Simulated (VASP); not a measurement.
# Bands of GaN along high-symmetry lines by AM05 and TB-mBJ

GaN, hexagonal, space group P6₃mc (No. 186), with a = 3.180 Å and c = 5.177 Å. The same cell and path were run with AM05 and TB-mBJ in VASP. Each set has its zero at its own valence-band top.

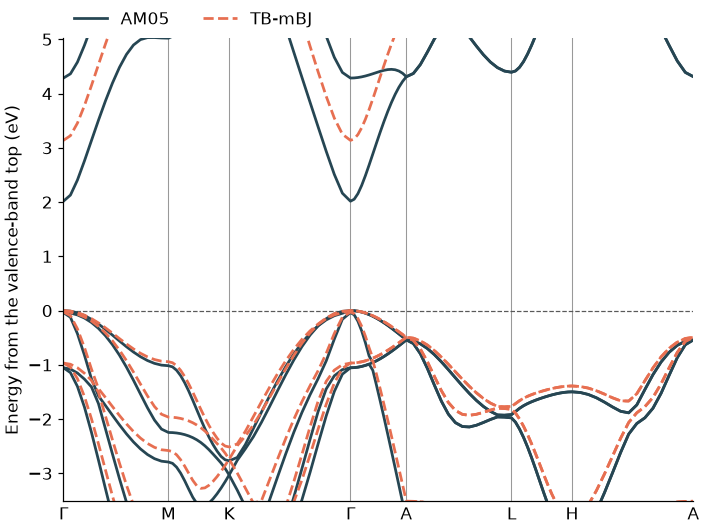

| functional | gap on the path (eV) | smallest vertical gap (eV) | valence top | conduction bottom |
| --- | --- | --- | --- | --- |
| AM05 | 2.02 | 2.02 | Γ | Γ |
| TB-mBJ | 3.14 | 3.14 | Γ | Γ |

TB-mBJ gives the widest gap on this path, 3.14 eV, and AM05 the narrowest, 2.02 eV: 1.12 eV apart. Both band edges stay at the same points.

Unless a measurement is named, the values are calculated.

Run times and hardware (VASP, SCF and bands, GaN, 4 atoms, k-mesh 8×8×5, cutoff 520 eV), all on 4 MPI ranks of AMD EPYC 7R43 (Zen 3), shared host:

| level | wall time |
| --- | --- |
| AM05 | 58 s |
| TB-mBJ | 1.9 min |
